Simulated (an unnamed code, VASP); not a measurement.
# AlH3O3 (Bayerite) in two plane-wave programs

One calculation is typed for both programs; each brings its own data sets and cutoff. How far apart do they land?

Main program and level: unnamed code; plane waves, with VASP 6.6.1 beside it; single point at LDA.

## 1. The structure

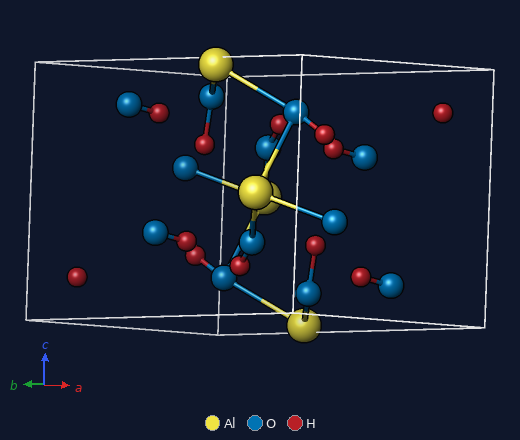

The starting structure, seen slightly off an axis (aluminium yellow, oxygen blue, hydrogen red). Bonds to atoms that aren't drawn are left out.

## 2. The unnamed code: single point, LDA

The unnamed code runs on its default PAW (the set named soft_2) files.

A single point gives forces, pressure and levels at one fixed geometry, so differences don't come from the geometry; what else differs is listed under the comparison.

input.yaml

```yaml
crystal:
  lattice:
    - [4.713, 0.0, 0.0]
    - [0.0, 8.671, 0.0]
    - [-0.0238540247, 0.0, 5.0619437952]
  atoms:
    - { symbol: Al, position: [0.985, 0.667, 0.027] }
    - { symbol: Al, position: [0.015, 0.167, 0.473] }
    - { symbol: Al, position: [0.015, 0.333, 0.973] }
    - { symbol: Al, position: [0.985, 0.833, 0.527] }
    - { symbol: O, position: [0.229, 0.808, 0.844] }
    - { symbol: O, position: [0.771, 0.308, 0.656] }
    - { symbol: O, position: [0.771, 0.192, 0.156] }
    - { symbol: O, position: [0.229, 0.692, 0.344] }
    - { symbol: O, position: [0.777, 0.676, 0.704] }
    - { symbol: O, position: [0.223, 0.176, 0.796] }
    - { symbol: O, position: [0.223, 0.324, 0.296] }
    - { symbol: O, position: [0.777, 0.824, 0.204] }
    - { symbol: O, position: [0.215, 0.489, 0.865] }
    - { symbol: O, position: [0.785, 0.989, 0.635] }
    - { symbol: O, position: [0.785, 0.511, 0.135] }
    - { symbol: O, position: [0.215, 0.011, 0.365] }
    - { symbol: H, position: [0.39, 0.81, 0.82] }
    - { symbol: H, position: [0.61, 0.31, 0.68] }
    - { symbol: H, position: [0.61, 0.19, 0.18] }
    - { symbol: H, position: [0.39, 0.69, 0.32] }
    - { symbol: H, position: [0.73, 0.9, 0.29] }
    - { symbol: H, position: [0.27, 0.4, 0.21] }
    - { symbol: H, position: [0.27, 0.1, 0.71] }
    - { symbol: H, position: [0.73, 0.6, 0.79] }
    - { symbol: H, position: [0.77, 0.02, 0.82] }
    - { symbol: H, position: [0.23, 0.52, 0.68] }
    - { symbol: H, position: [0.23, 0.98, 0.18] }
    - { symbol: H, position: [0.77, 0.48, 0.32] }
hamiltonian:
  xc: lda
  pseudopotentials: { kind: paw }
kpoints:
  mp_grid: { grid: [4, 3, 4] }
scf:
  occupations: { method: gaussian, width: 0.01 }
  n_extra_bands: 11
output:
  forces: true
  stress: true
  eigenvalues: true
```

Run with:

```sh
> dft run input.yaml --threads 8 --pin off --max-ram 18432MiB --backend cpu --events-out ev --progress --plain --runs-dir out
```

Numbers of over 12 decimals in the logs are rounded to 6 here.

Log:

```text
scf.n_extra_bands = 11 over 48 filled bands (N_el = 96.0): the run solves 59 bands
Engine: dft, aarch64-unknown-linux-gnu
Pseudopotentials: kind: paw
Pseudopotential: Al, paw, valence charge 3, recommended cutoff 420 eV (normal), Al.paw
Pseudopotential: O, paw, valence charge 6, recommended cutoff 420 eV (normal), O.paw
Pseudopotential: H, paw, valence charge 1, recommended cutoff 420 eV (normal), H.paw
Functional definition: SPW92
  exchange = slater_x
  correlation = pw_c
Crystal: 28 atoms, lattice volume = 206.864 Å³
Basis set: ecut = 420 eV, 4067 PW (Γ)
Bands: 59, of which v1, the nominal top of the filled ones, is band 48 counted from 1 (47 counted from 0)
Symmetry: 4 space group operations
Space group: P21/c (ITA 14), of the structure as read, at distance tolerance 5.9e-5 Å
k-points: 20 of 48
Non-local potential: Al, projectors of the file, l = 0: 2, l = 1: 2, l = 2: 1
Non-local potential: O, projectors of the file, l = 0: 2, l = 1: 2, l = 2: 1
Non-local potential: H, projectors of the file, l = 0: 2, l = 1: 1
PAW form: soft (Blöchl's): semilocal exchange-correlation on the pseudo side does not see the compensation charge
PAW frozen core: Al, regenerated for the run's functional, and the local potential with it (the file was generated under x = pbe(κ = 0.804, μ = 0.219515), c = pbe(β = 0.066725))
PAW frozen core: O, regenerated for the run's functional, and the local potential with it (the file was generated under x = pbe(κ = 0.804, μ = 0.219515), c = pbe(β = 0.066725))
PAW one-centre angular grid: Al, 110 points (default); XC on 64 Gauss nodes
PAW one-centre angular grid: O, 110 points (default); XC on 64 Gauss nodes
PAW one-centre angular grid: H, 110 points (default); XC on 64 Gauss nodes
Initial density: superposition of atomic densities (neutral atoms: chi_scale 0, normalization atom), corrected by the library's trained network
Initial wavefunctions: pseudopotential atomic-orbital guess
Functional: x = slater, c = lda
SCF iter   1: F=—  HF=-8907.472455 eV  |F-HF|=—  |Δ(HF+E_count)|=         —  Δρ=1.32e-2  dr2=2.91e-1  ethr=1.77e-3  ⟨swp⟩=9.4  Hψ=6421  notcnv=0  defer=8
preconditioner: auto → Resta (q_TF=auto, 2.401 Å⁻¹)  ε∞=3.4  [insulator: Δε(μ)=5.312 eV  Ē_g=16.378 eV  σ=0.010 eV  W_gap=1.00  n_scr=46 (ndim 8)  ℏωp=25.3 eV  f_vac=0.029  D(μ)=0.00/eV (n_scr^D=0)  ε∞_Penn≈3.4]
SCF iter   2: F=—  HF=-8907.364027 eV  |F-HF|=—  |Δ(HF+E_count)|=   1.08e-1  Δρ=5.37e-3  dr2=2.99e-2  ethr=3.03e-4  ⟨swp⟩=2.2  Hψ=2166  notcnv=0  defer=120
SCF iter   3: F=—  HF=-8907.350225 eV  |F-HF|=—  |Δ(HF+E_count)|=   1.38e-2  Δρ=1.95e-3  dr2=5.93e-3  ethr=3.12e-5  ⟨swp⟩=2.2  Hψ=1854  notcnv=0  defer=120
SCF iter   4: F=—  HF=-8907.348691 eV  |F-HF|=—  |Δ(HF+E_count)|=   1.53e-3  Δρ=4.03e-4  dr2=2.38e-4  ethr=6.18e-6  ⟨swp⟩=2.1  Hψ=2099  notcnv=0  defer=120
SCF iter   5: F=—  HF=-8907.348711 eV  |F-HF|=—  |Δ(HF+E_count)|=   1.96e-5  Δρ=2.59e-4  dr2=9.78e-5  ethr=2.48e-7  ⟨swp⟩=3.2  Hψ=2516  notcnv=0  defer=120
SCF iter   6: F=—  HF=-8907.348772 eV  |F-HF|=—  |Δ(HF+E_count)|=   6.08e-5  Δρ=7.48e-5  dr2=8.27e-6  ethr=1.02e-7  ⟨swp⟩=2.1  Hψ=1919  notcnv=0  defer=120
SCF iter   7: F=—  HF=-8907.348770 eV  |F-HF|=—  |Δ(HF+E_count)|=   2.16e-6  Δρ=1.81e-5  dr2=6.18e-7  ethr=8.62e-9  ⟨swp⟩=3.4  Hψ=2822  notcnv=0  defer=120
SCF iter   8: F=-8907.348770 eV  HF=-8907.348770 eV  |F-HF|=4.28e-8  |Δ(HF+E_count)|=   1.15e-8  Δρ=6.25e-6  dr2=7.15e-8  ethr=1.04e-10  ⟨swp⟩=15.7  Hψ=6577  notcnv=0
SCF 1 converged in 8 iterations: F = -8907.348770 eV  dr2 = 7.15e-8
  greatest PAW one-centre occupation: 0.866 electrons in one spin orbital (limit 2), on the O atom at site 7 (counted from 0), in its partial waves of l = 0
SCF converged after 8 iterations
Free energy (F): -8907.348770 eV
Harris-Foulkes:  -8907.348770 eV  (|F-HF|=4.28e-8)
Internal energy: -8907.348770 eV  (E = F + TS)
E sigma→0 (E₀):  -8907.348770 eV
Fermi energy:    5.141585 eV
--- Per-component energies (eV) ---
  E_band       = -444.563136
  E_kinetic    = 2428.246582
  E_local      = -5468.681134  (includes V_loc(G=0)·N_el)
  E_nonlocal   = 681.125884
  E_hartree    = 1895.280323
  E_xc         = -1140.643812
  E_vxc        = -1384.321886  (∫ρ·V_xc dr)
  E_paw        = -3567.537681  (= ΣΔE_a)
  E_vpaw       = -491.491988  (= ΣTr[D̂ρ^β])
  E_aug_tail   = 0.012087  (compensation charges beyond the density's cutoff)
  E_ewald      = -3736.536942
  E_core_change = 1.385924  (= ΣΔE_core)
  E_smearing   = -0.000000  (= −TS)
  E_closure    = -0.000000  (closes the sum)
  Σ components = -8907.348770   (vs F -8907.348770, Δ=0.00e0)
--- Forces (eV/Å), atoms counted from 1 ---
  atom   1  Al     3.08101227     2.40821924     0.77670576
  atom   2  Al    -3.08101227     2.40821924    -0.77670576
  atom   3  Al    -3.08101227    -2.40821924    -0.77670576
  atom   4  Al     3.08101227    -2.40821924     0.77670576
  atom   5  O    -21.79803359     0.11645156     2.71958483
  atom   6  O     21.79803359     0.11645156    -2.71958483
  atom   7  O     21.79803359    -0.11645156    -2.71958483
  atom   8  O    -21.79803359    -0.11645156     2.71958483
  atom   9  O      4.01196706    10.67339678    -5.58042354
  atom  10  O     -4.01196706    10.67339678     5.58042354
  atom  11  O     -4.01196706   -10.67339678     5.58042354
  atom  12  O      4.01196706   -10.67339678    -5.58042354
  atom  13  O      0.17224887     1.40432047     0.12113410
  atom  14  O     -0.17224887     1.40432047    -0.12113410
  atom  15  O     -0.17224887    -1.40432047    -0.12113410
  atom  16  O      0.17224887    -1.40432047     0.12113410
  atom  17  H     20.57466907     0.06260052    -3.07851697
  atom  18  H    -20.57466907     0.06260052     3.07851697
  atom  19  H    -20.57466907    -0.06260052     3.07851697
  atom  20  H     20.57466907    -0.06260052    -3.07851697
  atom  21  H     -5.10114160    10.88992944     4.83974040
  atom  22  H      5.10114160    10.88992944    -4.83974040
  atom  23  H      5.10114160   -10.88992944    -4.83974040
  atom  24  H     -5.10114160   -10.88992944     4.83974040
  atom  25  H     -0.16305937    -0.08814622     0.31139724
  atom  26  H      0.16305937    -0.08814622    -0.31139724
  atom  27  H      0.16305937     0.08814622    -0.31139724
  atom  28  H     -0.16305937     0.08814622     0.31139724
  max |Σ_I F_I| component: 3.55e-15 eV/Å
--- Stress (GPa, compression-positive) ---
       51.828362      -0.000000      -8.978663
       -0.000000      18.430720       0.000000
       -8.978662       0.000000       3.856630
  P = ⅓ Tr σ = 24.7052 GPa (247.052 kbar)
--- Band table (eV; the first three rows and the last of 20) ---
  k-point 0: bands = [... 44 lower, 2.0831, 2.2807, 2.3437, 2.4313, 7.8518, 9.9008, 10.9764, 11.2681, ... 7 higher]
  k-point 1: bands = [... 44 lower, 2.0548, 2.1388, 2.2927, 2.3348, 8.5965, 10.0976, 11.3708, 11.5492, ... 7 higher]
  k-point 2: bands = [... 44 lower, 2.1438, 2.1438, 2.1924, 2.1924, 10.0851, 10.0851, 10.9673, 10.9673, ... 7 higher]
  k-point 19: bands = [... 44 lower, 2.1070, 2.1070, 2.1767, 2.1767, 10.7026, 10.7026, 11.2750, 11.2750, ... 7 higher]
```

Elapsed: 3.1 s, on 8 threads of Arm Neoverse V2, shared host; peak memory 0.92 GiB; 22 s of CPU time.

The column dr2 measures how far the density is from self-consistency, as an energy; F and HF (Harris–Foulkes) agree once it is small.

The run ends at a pressure of 24.71 GPa, with forces up to 22 eV/Å.

(Part 1 of 2 ends here.)

[Lines on the potential files, build, host, timing and source positions are cut from VASP's logs without a mark.]

[Logs are printed without paths, hosts, clocks, repeated set-up lines and the standing remarks that a program may print on its own settings, such as how far it seeks lower states.]

[Hosts, paths, dates, database ids (printed as entryN), source tags and the programs' standing remarks are cut or masked in the printed files.]
